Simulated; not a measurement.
# TiOs: response to strain, displacements and fields, part 3 of 3

The task, for TiOs: find the equilibrium cell, tighten the relaxation for response calculations, get the zone-centre modes and compute the elastic constants.

DFT LDA, scalar-relativistic, plane waves, PAW. The steps go on from the part before.

**7. Strained cells: the elastic tensor**

The input, input.yaml:

```yaml
crystal:
  lattice:
    - [3.0397729287, 0.0, 0.0]
    - [0.0, 3.0397729287, 0.0]
    - [0.0, 0.0, 3.0397729287]
  atoms:
    - { symbol: Ti, position: [0.5, 0.5, 0.5] }
    - { symbol: Os, position: [0.0, 0.0, 0.0] }
basis:
  ecutwfc: 420
kpoints:
  mp_grid: { grid: [14, 14, 14] }
hamiltonian:
  xc: lda
scf:
  occupations: { method: fermi_dirac, width: 0.15 }
output:
  forces: true
  stress: true
  eigenvalues: true
elastic:
  mode: relaxed_ion
  amplitude: 0.005
```

Run with:

```
$ dft run input.yaml --threads 1 --pin off --max-ram 2560MiB --backend cpu --events-out ev --progress --plain --runs-dir out
```

The log of the run:

```text
Warning: RAYON_NUM_THREADS=1 ignored (pool sized by the plan → 1); use --threads N
band count auto-derived: 20 (N_el = 28.0; filled up to band 14; 18 by the electrons, moments and atoms)
Engine: dft, aarch64-unknown-linux-gnu
Pseudopotentials: kind: paw
Pseudopotential: Ti, paw, valence charge 12, recommended cutoff 420 eV (normal), Ti.paw
Pseudopotential: Os, paw, valence charge 16, recommended cutoff 420 eV (normal), Os.paw
Functional definition: SPW92
  exchange = slater_x
  correlation = pw_c
Crystal: 2 atoms, lattice volume = 28.088 Å³
Basis set: ecut = 420 eV, 515 PW (Γ)
Bands: 20, of which v1, the nominal top of the filled ones, is band 14 counted from 1 (13 counted from 0)
Symmetry: 48 space group operations
Space group: Pm-3m (ITA 221), of the structure as read, at distance tolerance 3.0e-5 Å
k-points: 120 of 2744
Non-local potential: Ti, projectors of the file, l = 0: 3, l = 1: 2, l = 2: 3, l = 3: 1
Non-local potential: Os, projectors of the file, l = 0: 3, l = 1: 2, l = 2: 2, l = 3: 1
PAW form: soft (Blöchl's): semilocal exchange-correlation on the pseudo side does not see the compensation charge
PAW frozen core: Ti, regenerated for the run's functional, and the local potential with it (the file was generated under x = pbe(κ = 0.804, μ = 0.2195149727645171), c = pbe(β = 0.06672455060314922))
PAW frozen core: Os, regenerated for the run's functional, and the local potential with it (the file was generated under x = pbe(κ = 0.804, μ = 0.2195149727645171), c = pbe(β = 0.06672455060314922))
PAW one-centre angular grid: Ti, 590 points (default); XC on 64 Gauss nodes
PAW one-centre angular grid: Os, 590 points (default); XC on 64 Gauss nodes
Initial density: superposition of atomic densities (neutral atoms: chi_scale 0, normalization atom), corrected by the library's trained network
Initial wavefunctions: pseudopotential atomic-orbital guess
Functional: x = slater, c = lda
SCF iter   1: F=—  HF=-13570.258076 eV  |F-HF|=—  |Δ(HF+E_count)|=         —  Δρ=6.63e-3  dr2=9.32e-3  ethr=1.77e-3  ⟨swp⟩=4.8  Hψ=9051  notcnv=0
preconditioner: auto → none  [metal: Δε(μ)=0.089 eV  Ē_g=6.258 eV  σ=0.150 eV  W_gap=0.15  n_scr=6 (ndim 8)  ℏωp=24.3 eV  f_vac=0.000  D(μ)=0.46/eV (n_scr^D=0)  sad-step TF]
SCF iter   2: F=—  HF=-13570.257689 eV  |F-HF|=—  |Δ(HF+E_count)|=   3.87e-4  Δρ=4.01e-3  dr2=3.79e-3  ethr=3.33e-5  ⟨swp⟩=1.0  Hψ=3360  notcnv=0
SCF iter   3: F=—  HF=-13570.257307 eV  |F-HF|=—  |Δ(HF+E_count)|=   3.82e-4  Δρ=2.90e-4  dr2=2.14e-5  ethr=1.35e-5  ⟨swp⟩=1.0  Hψ=2429  notcnv=0
SCF iter   4: F=—  HF=-13570.257304 eV  |F-HF|=—  |Δ(HF+E_count)|=   3.54e-6  Δρ=6.52e-5  dr2=9.87e-7  ethr=7.64e-8  ⟨swp⟩=2.5  Hψ=3820  notcnv=0
SCF iter   5: F=—  HF=-13570.257302 eV  |F-HF|=—  |Δ(HF+E_count)|=   1.56e-6  Δρ=1.42e-5  dr2=4.17e-8  ethr=3.53e-9  ⟨swp⟩=2.9  Hψ=4203  notcnv=0
SCF iter   6: F=—  HF=-13570.257302 eV  |F-HF|=—  |Δ(HF+E_count)|=   7.36e-9  Δρ=1.92e-6  dr2=4.20e-10  ethr=1.49e-10  ⟨swp⟩=2.2  Hψ=3259  notcnv=0
SCF iter   7: F=—  HF=-13570.257302 eV  |F-HF|=—  |Δ(HF+E_count)|=  2.36e-11  Δρ=1.67e-7  dr2=3.38e-12  ethr=1.50e-12  ⟨swp⟩=2.6  Hψ=4094  notcnv=0
SCF iter   8: F=-13570.257302 eV  HF=-13570.257302 eV  |F-HF|=0.00e0  |Δ(HF+E_count)|=  1.82e-12  Δρ=1.60e-8  dr2=7.29e-14  ethr=1.00e-12  ⟨swp⟩=4.0  Hψ=7236  notcnv=0
SCF 1 converged in 8 iterations: F = -13570.257302 eV  dr2 = 7.29e-14
Crystal: 2 atoms, lattice volume = 27.807 Å³
Symmetry: 16 space group operations
k-points: 288 of 2744
Initial density: handed on by an earlier stage of this run
Initial wavefunctions: those handed on with the density
iter 1 solved again at ethr=4.48e-6 eV; its pass at ethr=3.10e-3 eV (dr2=1.25e-3 eV) is discarded
SCF iter   1: F=—  HF=-13570.252862 eV  |F-HF|=—  |Δ(HF+E_count)|=         —  Δρ=1.81e-3  dr2=1.13e-3  ethr=4.48e-6  ⟨swp⟩=1.7  Hψ=28889  notcnv=0
preconditioner: auto → none  [metal: Δε(μ)=0.008 eV  Ē_g=6.310 eV  σ=0.150 eV  W_gap=0.01  n_scr=6 (ndim 8)  ℏωp=24.4 eV  f_vac=0.000  D(μ)=0.47/eV (n_scr^D=0)]
SCF iter   2: F=—  HF=-13570.252761 eV  |F-HF|=—  |Δ(HF+E_count)|=   1.01e-4  Δρ=8.69e-4  dr2=2.66e-4  ethr=4.02e-6  ⟨swp⟩=1.0  Hψ=5760  notcnv=0
SCF iter   3: F=—  HF=-13570.252734 eV  |F-HF|=—  |Δ(HF+E_count)|=   2.73e-5  Δρ=1.11e-4  dr2=5.60e-6  ethr=9.49e-7  ⟨swp⟩=1.0  Hψ=5768  notcnv=0
SCF iter   4: F=—  HF=-13570.252733 eV  |F-HF|=—  |Δ(HF+E_count)|=   7.55e-7  Δρ=1.93e-5  dr2=6.27e-8  ethr=2.00e-8  ⟨swp⟩=2.3  Hψ=7247  notcnv=0
SCF iter   5: F=—  HF=-13570.252733 eV  |F-HF|=—  |Δ(HF+E_count)|=   2.80e-8  Δρ=3.95e-6  dr2=1.70e-9  ethr=2.24e-10  ⟨swp⟩=2.2  Hψ=8541  notcnv=0
SCF iter   6: F=—  HF=-13570.252733 eV  |F-HF|=—  |Δ(HF+E_count)|=  1.36e-10  Δρ=2.66e-7  dr2=8.42e-12  ethr=6.09e-12  ⟨swp⟩=2.1  Hψ=9614  notcnv=0
SCF iter   7: F=—  HF=-13570.252733 eV  |F-HF|=—  |Δ(HF+E_count)|=  1.82e-12  Δρ=4.77e-8  dr2=8.20e-13  ethr=3.01e-14 (applied; sched 1.00e-12)  ⟨swp⟩=2.4  Hψ=9623  notcnv=0
SCF iter   8: F=-13570.252733 eV  HF=-13570.252733 eV  |F-HF|=5.46e-12  |Δ(HF+E_count)|=  1.82e-12  Δρ=6.27e-9  dr2=1.13e-14  ethr=1.00e-12  ⟨swp⟩=4.0  Hψ=16769  notcnv=0
SCF 2 converged in 8 iterations: F = -13570.252733 eV  dr2 = 1.13e-14
Crystal: 2 atoms, lattice volume = 28.369 Å³
Basis set: ecut = 420 eV, 539 PW (Γ)
iter 1 solved again at ethr=1.61e-8 eV; its pass at ethr=3.10e-3 eV (dr2=4.51e-6 eV) is discarded
SCF iter   1: F=—  HF=-13570.252932 eV  |F-HF|=—  |Δ(HF+E_count)|=         —  Δρ=2.23e-4  dr2=4.53e-6  ethr=1.61e-8  ⟨swp⟩=2.2  Hψ=26738  notcnv=0
preconditioner: auto → none  [metal: Δε(μ)=0.042 eV  Ē_g=6.172 eV  σ=0.150 eV  W_gap=0.07  n_scr=6 (ndim 8)  ℏωp=24.2 eV  f_vac=0.000  D(μ)=0.47/eV (n_scr^D=0)]
SCF iter   2: F=—  HF=-13570.252935 eV  |F-HF|=—  |Δ(HF+E_count)|=   2.28e-6  Δρ=1.11e-4  dr2=1.23e-6  ethr=1.61e-8  ⟨swp⟩=1.0  Hψ=5761  notcnv=0
SCF iter   3: F=—  HF=-13570.252937 eV  |F-HF|=—  |Δ(HF+E_count)|=   2.92e-6  Δρ=9.37e-6  dr2=1.83e-8  ethr=4.40e-9  ⟨swp⟩=1.0  Hψ=5774  notcnv=0
SCF iter   4: F=—  HF=-13570.252937 eV  |F-HF|=—  |Δ(HF+E_count)|=   3.01e-9  Δρ=2.25e-6  dr2=7.12e-10  ethr=6.55e-11  ⟨swp⟩=3.0  Hψ=10997  notcnv=0
SCF iter   5: F=—  HF=-13570.252937 eV  |F-HF|=—  |Δ(HF+E_count)|=  1.71e-10  Δρ=9.04e-7  dr2=1.23e-11  ethr=2.54e-12  ⟨swp⟩=1.0  Hψ=5767  notcnv=0
SCF iter   6: F=—  HF=-13570.252937 eV  |F-HF|=—  |Δ(HF+E_count)|=  9.82e-11  Δρ=3.32e-8  dr2=1.43e-13  ethr=4.41e-14 (applied; sched 1.00e-12)  ⟨swp⟩=1.1  Hψ=5801  notcnv=0
SCF iter   7: F=-13570.252937 eV  HF=-13570.252937 eV  |F-HF|=0.00e0  |Δ(HF+E_count)|=  1.82e-12  Δρ=9.17e-9  dr2=3.67e-15  ethr=1.00e-12  ⟨swp⟩=4.0  Hψ=16581  notcnv=0
SCF 3 converged in 7 iterations: F = -13570.252937 eV  dr2 = 3.67e-15
Crystal: 2 atoms, lattice volume = 28.229 Å³
Basis set: ecut = 420 eV, 523 PW (Γ)
SCF iter   1: F=—  HF=-13570.256198 eV  |F-HF|=—  |Δ(HF+E_count)|=         —  Δρ=5.83e-5  dr2=1.98e-8  ethr=1.00e-12  ⟨swp⟩=8.8  Hψ=38779  notcnv=0
preconditioner: auto → none  [metal: Δε(μ)=0.041 eV  Ē_g=6.208 eV  σ=0.150 eV  W_gap=0.07  n_scr=6 (ndim 8)  ℏωp=24.2 eV  f_vac=0.000  D(μ)=0.47/eV (n_scr^D=0)]
SCF iter   2: F=—  HF=-13570.256198 eV  |F-HF|=—  |Δ(HF+E_count)|=   3.29e-7  Δρ=2.92e-5  dr2=4.94e-9  ethr=1.00e-12  ⟨swp⟩=1.0  Hψ=8076  notcnv=0
SCF iter   3: F=—  HF=-13570.256198 eV  |F-HF|=—  |Δ(HF+E_count)|=   1.10e-7  Δρ=2.87e-8  dr2=2.14e-13  ethr=1.00e-12  ⟨swp⟩=1.0  Hψ=5760  notcnv=0
SCF iter   4: F=-13570.256198 eV  HF=-13570.256198 eV  |F-HF|=0.00e0  |Δ(HF+E_count)|=  5.46e-12  Δρ=6.65e-9  dr2=1.22e-14  ethr=1.00e-12  ⟨swp⟩=4.0  Hψ=16698  notcnv=0
SCF 4 converged in 4 iterations: F = -13570.256198 eV  dr2 = 1.22e-14
Crystal: 2 atoms, lattice volume = 27.948 Å³
SCF iter   1: F=—  HF=-13570.256172 eV  |F-HF|=—  |Δ(HF+E_count)|=         —  Δρ=3.34e-5  dr2=6.44e-9  ethr=1.00e-12  ⟨swp⟩=8.7  Hψ=39055  notcnv=0
preconditioner: auto → none  [metal: Δε(μ)=0.027 eV  Ē_g=6.280 eV  σ=0.150 eV  W_gap=0.05  n_scr=6 (ndim 8)  ℏωp=24.3 eV  f_vac=0.000  D(μ)=0.47/eV (n_scr^D=0)]
SCF iter   2: F=—  HF=-13570.256172 eV  |F-HF|=—  |Δ(HF+E_count)|=   9.83e-8  Δρ=1.67e-5  dr2=1.61e-9  ethr=1.00e-12  ⟨swp⟩=1.0  Hψ=8071  notcnv=0
SCF iter   3: F=—  HF=-13570.256172 eV  |F-HF|=—  |Δ(HF+E_count)|=   3.28e-8  Δρ=3.99e-8  dr2=3.46e-13  ethr=1.00e-12  ⟨swp⟩=1.0  Hψ=5760  notcnv=0
SCF iter   4: F=-13570.256172 eV  HF=-13570.256172 eV  |F-HF|=5.46e-12  |Δ(HF+E_count)|=  5.46e-12  Δρ=6.87e-9  dr2=1.16e-14  ethr=1.00e-12  ⟨swp⟩=4.0  Hψ=16785  notcnv=0
SCF 5 converged in 4 iterations: F = -13570.256172 eV  dr2 = 1.16e-14
Crystal: 2 atoms, lattice volume = 28.087 Å³
Symmetry: 8 space group operations
k-points: 456 of 2744
iter 1 solved again at ethr=6.07e-7 eV; its pass at ethr=3.10e-3 eV (dr2=1.70e-4 eV) is discarded
SCF iter   1: F=—  HF=-13570.256260 eV  |F-HF|=—  |Δ(HF+E_count)|=         —  Δρ=1.01e-3  dr2=1.70e-4  ethr=6.07e-7  ⟨swp⟩=1.9  Hψ=46121  notcnv=0
preconditioner: auto → none  [metal: Δε(μ)=0.041 eV  Ē_g=6.244 eV  σ=0.150 eV  W_gap=0.07  n_scr=6 (ndim 8)  ℏωp=24.3 eV  f_vac=0.000  D(μ)=0.47/eV (n_scr^D=0)]
SCF iter   2: F=—  HF=-13570.256203 eV  |F-HF|=—  |Δ(HF+E_count)|=   5.67e-5  Δρ=4.31e-4  dr2=2.29e-5  ethr=6.07e-7  ⟨swp⟩=1.2  Hψ=9437  notcnv=0
SCF iter   3: F=—  HF=-13570.256196 eV  |F-HF|=—  |Δ(HF+E_count)|=   7.25e-6  Δρ=5.29e-5  dr2=1.84e-7  ethr=8.18e-8  ⟨swp⟩=2.2  Hψ=11555  notcnv=0
SCF iter   4: F=—  HF=-13570.256194 eV  |F-HF|=—  |Δ(HF+E_count)|=   1.22e-6  Δρ=4.36e-6  dr2=2.02e-9  ethr=6.58e-10  ⟨swp⟩=1.4  Hψ=9976  notcnv=0
SCF iter   5: F=—  HF=-13570.256194 eV  |F-HF|=—  |Δ(HF+E_count)|=  1.42e-10  Δρ=1.01e-6  dr2=1.91e-10  ethr=7.23e-12  ⟨swp⟩=2.0  Hψ=14416  notcnv=0
SCF iter   6: F=—  HF=-13570.256194 eV  |F-HF|=—  |Δ(HF+E_count)|=  5.09e-11  Δρ=1.15e-7  dr2=7.63e-13  ethr=6.83e-13 (applied; sched 1.00e-12)  ⟨swp⟩=2.8  Hψ=16679  notcnv=0
SCF iter   7: F=-13570.256194 eV  HF=-13570.256194 eV  |F-HF|=1.46e-11  |Δ(HF+E_count)|=  3.64e-12  Δρ=1.90e-8  dr2=2.10e-14  ethr=1.00e-12  ⟨swp⟩=4.0  Hψ=26487  notcnv=0
SCF 6 converged in 7 iterations: F = -13570.256194 eV  dr2 = 2.10e-14
iter 1 solved again at ethr=1.11e-9 eV; its pass at ethr=3.10e-3 eV (dr2=3.12e-7 eV) is discarded
SCF iter   1: F=—  HF=-13570.256193 eV  |F-HF|=—  |Δ(HF+E_count)|=         —  Δρ=1.00e-4  dr2=2.94e-7  ethr=1.11e-9  ⟨swp⟩=2.1  Hψ=43400  notcnv=0
preconditioner: auto → none  [metal: Δε(μ)=0.037 eV  Ē_g=6.244 eV  σ=0.150 eV  W_gap=0.06  n_scr=6 (ndim 8)  ℏωp=24.3 eV  f_vac=0.000  D(μ)=0.47/eV (n_scr^D=0)]
SCF iter   2: F=—  HF=-13570.256194 eV  |F-HF|=—  |Δ(HF+E_count)|=   6.44e-7  Δρ=4.87e-5  dr2=4.33e-8  ethr=1.05e-9  ⟨swp⟩=2.5  Hψ=14011  notcnv=0
SCF iter   3: F=—  HF=-13570.256194 eV  |F-HF|=—  |Δ(HF+E_count)|=   2.25e-7  Δρ=9.20e-6  dr2=1.56e-9  ethr=1.55e-10  ⟨swp⟩=1.0  Hψ=9120  notcnv=0
SCF iter   4: F=—  HF=-13570.256194 eV  |F-HF|=—  |Δ(HF+E_count)|=   8.64e-9  Δρ=5.55e-7  dr2=3.82e-11  ethr=5.57e-12  ⟨swp⟩=2.3  Hψ=11844  notcnv=0
SCF iter   5: F=—  HF=-13570.256194 eV  |F-HF|=—  |Δ(HF+E_count)|=  1.82e-11  Δρ=1.02e-7  dr2=1.79e-12  ethr=1.37e-13 (applied; sched 1.00e-12)  ⟨swp⟩=1.2  Hψ=9526  notcnv=0
SCF iter   6: F=-13570.256194 eV  HF=-13570.256194 eV  |F-HF|=0.00e0  |Δ(HF+E_count)|=    0.00e0  Δρ=1.55e-8  dr2=4.01e-14  ethr=1.00e-12  ⟨swp⟩=4.0  Hψ=26692  notcnv=0
SCF 7 converged in 6 iterations: F = -13570.256194 eV  dr2 = 4.01e-14
SCF iter   1: F=—  HF=-13570.257025 eV  |F-HF|=—  |Δ(HF+E_count)|=         —  Δρ=4.69e-7  dr2=7.52e-12  ethr=1.00e-12  ⟨swp⟩=8.5  Hψ=60021  notcnv=0
preconditioner: auto → none  [metal: Δε(μ)=0.071 eV  Ē_g=6.244 eV  σ=0.150 eV  W_gap=0.12  n_scr=6 (ndim 8)  ℏωp=24.3 eV  f_vac=0.000  D(μ)=0.47/eV (n_scr^D=0)]
SCF iter   2: F=—  HF=-13570.257025 eV  |F-HF|=—  |Δ(HF+E_count)|=  3.64e-12  Δρ=2.23e-7  dr2=1.55e-12  ethr=2.68e-14 (applied; sched 1.00e-12)  ⟨swp⟩=1.1  Hψ=12980  notcnv=0
SCF iter   3: F=-13570.257025 eV  HF=-13570.257025 eV  |F-HF|=0.00e0  |Δ(HF+E_count)|=    0.00e0  Δρ=1.45e-8  dr2=7.82e-15  ethr=1.00e-12  ⟨swp⟩=2.9  Hψ=30889  notcnv=0
SCF 8 converged in 3 iterations: F = -13570.257025 eV  dr2 = 7.82e-15
SCF iter   1: F=—  HF=-13570.257025 eV  |F-HF|=—  |Δ(HF+E_count)|=         —  Δρ=4.68e-7  dr2=7.50e-12  ethr=1.00e-12  ⟨swp⟩=8.8  Hψ=61053  notcnv=0
SCF iter   2: F=—  HF=-13570.257025 eV  |F-HF|=—  |Δ(HF+E_count)|=  5.46e-12  Δρ=2.22e-7  dr2=1.55e-12  ethr=2.68e-14 (applied; sched 1.00e-12)  ⟨swp⟩=1.4  Hψ=13463  notcnv=0
SCF iter   3: F=-13570.257025 eV  HF=-13570.257025 eV  |F-HF|=3.64e-12  |Δ(HF+E_count)|=  5.46e-12  Δρ=1.40e-8  dr2=6.40e-15  ethr=1.00e-12  ⟨swp⟩=2.7  Hψ=31241  notcnv=0
SCF 9 converged in 3 iterations: F = -13570.257025 eV  dr2 = 6.40e-15
SCF converged after 8 iterations
Free energy (F): -13570.257302 eV
Harris-Foulkes:  -13570.257302 eV  (|F-HF|=0.00e0)
Internal energy: -13570.220185 eV  (E = F + TS)
E sigma→0 (E₀):  -13570.238744 eV
Entropy (-TS):   -0.037117 eV (-18.558 meV/atom)
Fermi energy:    20.975859 eV
--- Per-component energies (eV) ---
  E_band       = -206.099949
  E_kinetic    = 839.612450
  E_local      = -1530.548141  (includes V_loc(G=0)·N_el)
  E_nonlocal   = 15.501205
  E_hartree    = 632.471574
  E_xc         = -364.109834
  E_vxc        = -408.632081  (∫ρ·V_xc dr)
  E_paw        = -9746.359307  (= ΣΔE_a)
  E_vpaw       = -386.976546  (= ΣTr[D̂ρ^β])
  E_aug_tail   = 0.000013  (compensation charges beyond the density's cutoff)
  E_ewald      = -3417.476829
  E_core_change = 0.688684  (= ΣΔE_core)
  E_smearing   = -0.037117  (= −TS)
  E_closure    = -0.000000  (closes the sum)
  Σ components = -13570.257302   (vs F -13570.257302, Δ=0.00e0)
--- Forces (eV/Å), atoms counted from 1 ---
  atom   1  Ti     0.00000000    -0.00000000    -0.00000000
  atom   2  Os    -0.00000000     0.00000000     0.00000000
  max |Σ_I F_I| component: 2.06e-29 eV/Å
--- Stress (GPa, compression-positive) ---
       -0.000112       0.000000       0.000000
        0.000000      -0.000112       0.000000
        0.000000       0.000000      -0.000112
  P = ⅓ Tr σ = -0.0001 GPa (-0.001 kbar)
--- Band table (eV; the first three rows and the last of 120) ---
  k-point 0: bands = ["-65.0241", "-35.3409", "-24.3611", "-24.3611", "-24.3611", "-11.7920", "-11.7920", "-11.7920", "12.2828", "15.3727", "15.3727", "19.5542", "19.5542", "19.5542", "22.8575", "22.8575", "24.8433", "24.8433", "24.8433", "30.2027"]
  k-point 1: bands = ["-65.0238", "-35.3400", "-24.3691", "-24.3601", "-24.3601", "-11.8075", "-11.7923", "-11.7923", "12.4001", "15.4278", "15.4649", "19.5330", "19.5330", "19.5978", "22.7350", "22.9007", "24.5753", "24.5753", "24.7699", "29.7968"]
  k-point 2: bands = ["-65.0228", "-35.3373", "-24.3911", "-24.3571", "-24.3571", "-11.8505", "-11.7930", "-11.7930", "12.7411", "15.5905", "15.7305", "19.4768", "19.4768", "19.7260", "22.3875", "23.0213", "23.9522", "23.9522", "24.5586", "28.7900"]
  k-point 119: bands = ["-65.0038", "-35.2608", "-24.5002", "-24.5002", "-24.5002", "-12.0352", "-12.0352", "-12.0352", "17.1822", "17.1822", "17.1822", "19.3420", "19.3420", "19.3420", "22.3536", "22.3536", "24.0810", "24.0810", "27.9814", "31.1070"]
--- Elastic constants: 2 strain directions × 4 members + reference (group order 48) ---
  dense FFT box of the reference and of every strained cell: 24×24×24
  strains applied: 11, 23; error gains: componentwise 1.00 (the most a stress slope's error grows in a printed constant), spectral 1.73 (1 for all six strains in a standard setting)
  C = ∂σ_k/∂η_j (tension-positive GPa; Voigt order 11 22 33 23 13 12):
       509.411    165.507    165.507     -0.000     -0.000     -0.000
       165.507    509.411    165.507     -0.000     -0.000     -0.000
       165.507    165.507    509.411     -0.000     -0.000     -0.000
         0.000     -0.000     -0.000    126.305      0.000      0.000
        -0.000     -0.000      0.000      0.000    126.305      0.000
         0.000     -0.000     -0.000      0.000      0.000    126.305
  reference stress σ⁰ (GPa):      0.000      0.000      0.000     -0.000     -0.000     -0.000
  C* (energy form; C + prestress term) asymmetry max|C*_kj − C*_jk| = 5.684e-14 GPa — a small one proves nothing (zero by symmetry where the batch's group is 432, −43m or m−3m); a large one is finite-difference/SCF noise where every solve meets its electron count
  moduli (Voigt/Reuss/Hill, GPa): K = 280.14/280.14/280.14   G = 144.56/141.31/142.94   E = 366.48   ν = 0.282
  mechanically stable: yes (min eigenvalue of sym C = 126.30 GPa)
  strain η (Voigt 11):  stress-route row diagonal C_11 = 509.41 GPa, energy-path curvature d²(F+E_count+ΔE)/dδ²/Ω₀ = 509.44 GPa
    cells at ±δ against ±2δ: C11 509.49 and 509.72 GPa, apart by 0.05 % of the column's largest entry
         δ    σ_11 (GPa)             F (eV)   n_scf  n_hpsi   n_pw
    -1.000e-2      -5.2755      -13570.2527332       8   96225    556   relax 0 steps, max|allowed force component| 9.66e-30 eV/Å
    -5.000e-3      -2.5918      -13570.2561722       4   73689    558   relax 0 steps, max|allowed force component| 3.31e-29 eV/Å
     5.000e-3       2.5030      -13570.2561982       4   73337    564   relax 0 steps, max|allowed force component| 1.56e-28 eV/Å
     1.000e-2       4.9189      -13570.2529374       7   81441    568   relax 0 steps, max|allowed force component| 8.87e-30 eV/Å
  strain η (Voigt 23):  stress-route row diagonal C_44 = 126.30 GPa, energy-path curvature d²(F+E_count+ΔE)/dδ²/Ω₀ = 126.32 GPa
    cells at ±δ against ±2δ: C44 126.31 and 126.34 GPa, apart by 0.02 % of the column's largest entry
         δ    σ_23 (GPa)             F (eV)   n_scf  n_hpsi   n_pw
    -1.000e-2      -1.2634      -13570.2561944       7  141049    563   relax 0 steps, max|allowed force component| 2.52e-29 eV/Å
    -5.000e-3      -0.6316      -13570.2570250       3  112129    561   relax 0 steps, max|allowed force component| 3.16e-30 eV/Å
     5.000e-3       0.6316      -13570.2570250       3  110262    561   relax 0 steps, max|allowed force component| 6.31e-30 eV/Å
     1.000e-2       1.2634      -13570.2561944       6  120969    563   relax 0 steps, max|allowed force component| 2.21e-29 eV/Å
```

Wall time 78 s (1 thread of Arm Neoverse V2, shared host); peak memory 0.51 GiB.

Derived from the tensor and the density, 14.076 g/cm³, with v_l = √((B+4G/3)/ρ), v_t = √(G/ρ), v_m = [(2/v_t³+1/v_l³)/3]^(−1/3) and Θ = (ħ/k_B)·v_m·(6π²n/V)^(1/3):

| quantity | value |
| --- | --- |
| bulk modulus B | 280.1 GPa |
| shear modulus G | 142.9 GPa |
| B/G | 1.96 |
| universal anisotropy index | 0.12 |
| sound speeds v_l, v_t | 5783, 3187 m/s |
| Debye temperature Θ | 438 K |

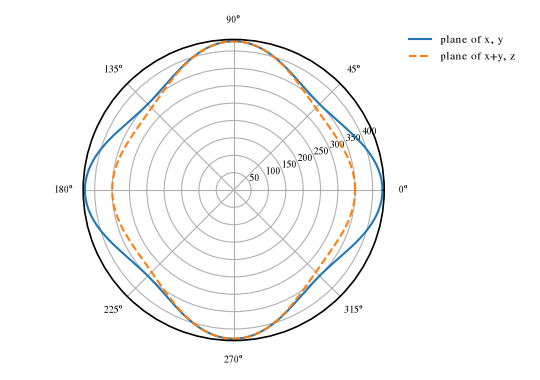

Young's modulus (GPa, as the radius) by direction in planes through the Cartesian axes; the angle runs from the first direction named to the second, and planes that repeat another are left out.

**8. Results**

This closing draws on all 3 parts. Changes of volume or cell count from the first structure of part 1.

| quantity | value |
| --- | --- |
| relaxed cell | a = 3.040 Å, b = 3.040 Å, c = 3.040 Å, α = 90.00°, β = 90.00°, γ = 90.00° |
| space group (0.01 Å) | Pm-3m (No. 221) |
| volume | 14.04 Å³/atom |
| formation energy (elements from runs with the same settings, not shown) | -0.72 eV/atom |
| optical modes at Γ | 236 cm⁻¹ |
| C11, C12, C44 (relaxed-ion) | 509, 166, 126 GPa |
| B, G, E (Hill) (relaxed-ion) | 280, 143, 366 GPa |
| Poisson ratio (relaxed-ion) | 0.28 |
| Debye temperature | 438 K |

The cell shrank by 3.9 % in volume on relaxing. LDA usually gives cells that are too small. All optical modes at Γ are real, so no distortion that keeps the cell lowers the energy to second order; that says nothing of other wave vectors. The tensor is positive definite (least eigenvalue 126 GPa), so the crystal resists every homogeneous strain. B/G = 1.96 lies over 1.75, which by Pugh's rule of thumb suggests ductile behaviour; Young's modulus ranges from about 329 to 428 GPa with direction. Spin-orbit coupling is left out for Os. In a metal such response values depend on mesh and smearing, which were not converged here.
